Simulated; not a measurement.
**Run report: CH2OSe, single-point calculation**

- system: CH2OSe, SMILES [C-]#[O+].[SeH2]
- method: RKS r2SCAN-D4/def2-TZVPPD

The geometry: rigid move from PBE0-D4/def2-TZVP.

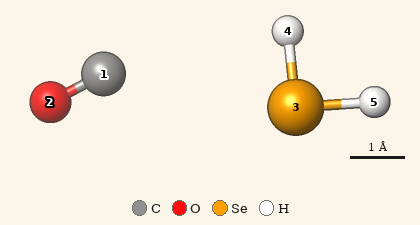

Figure 1. The structure as given in the input (ball-and-stick view, seen at a tilt; atoms are numbered from 1 in the order of the input). Bond lengths as drawn: C–O 1.12 Å and H–Se 1.47 Å.

## The input
```yaml
crystal:
  periodic: [false, false, false]
  atoms:
    - {symbol: C, position_ang: [0.233311, 0.297658, -2.084055]}
    - {symbol: O, position_ang: [0.000290, -0.064334, -3.121270]}
    - {symbol: Se, position_ang: [-0.494710, -0.351751, 1.432801]}
    - {symbol: H, position_ang: [0.652208, 0.559718, 1.399118]}
    - {symbol: H, position_ang: [-0.414371, -0.464743, 2.894299]}
basis:
  gaussian: {orbitals: "def2-TZVPPD.json"}
hamiltonian: {xc: r2scan, dispersion: d4}
```

Run on 2 threads of Arm Neoverse V1, 23 GiB of memory available, shared host.

Launch command:
```bash
dft run in.yaml --threads 2 --pin off --events-out ev --progress --plain --max-ram 5222MiB
```

## The program's output
```
Functional definition: r2SCAN
  name "r2SCAN"
  cite "Furness, Kaplan, Ning, Perdew & Sun, J. Phys. Chem. Lett. 11, 8208 (2020) doi:10.1021/acs.jpclett.0c02405"
  cite "Furness, Kaplan, Ning, Perdew & Sun, J. Phys. Chem. Lett. 11, 9248 (2020) doi:10.1021/acs.jpclett.0c03077"
  parent r2scan
  parameter k0 = 0.174
  parameter k1 = 0.065
  parameter a1 = 4.9479
  exchange = r2scan_x(k0 = k0, k1 = k1, a1 = a1)
  correlation = r2scan_c
899 factors; their error is unknown
mean field evaluation 1: about -68462.6550 eV, gradient 3.7e1 eV
mean field evaluation 2: about -68455.9563 eV, gradient 7.2e1 eV
mean field evaluation 4: about -68464.8447 eV, gradient 1.6e0 eV
mean field evaluation 8: about -68464.8513 eV, gradient 3.0e-2 eV
mean field evaluation 16: about -68464.8367 eV, gradient 2.4e-5 eV
mean field -68464.83668781 eV, -2516.0363411441 hartree, gradient 2.4e-5 eV, S^2 0.000000; 0 other end points of the search recorded, 0 dependent functions left out
reference -68464.83670680 eV, -2516.0363418419 hartree; 25, 25 occupied and 143, 143 virtual orbitals, 899 factors
Total energy: -68464.85092539 eV, -2516.0368643653 hartree
```

## Summary

| quantity | value |
| --- | --- |
| outcome | converged |
| total energy | −68464.8509 eV |
| mean-field energy | −68464.8367 eV |
| dispersion energy | −0.0142 eV |
| SCF solution under orbital rotations | stable |
| wall time | 3.3 s (CPU time 6.2 s) |
| peak memory | 0.38 GiB |
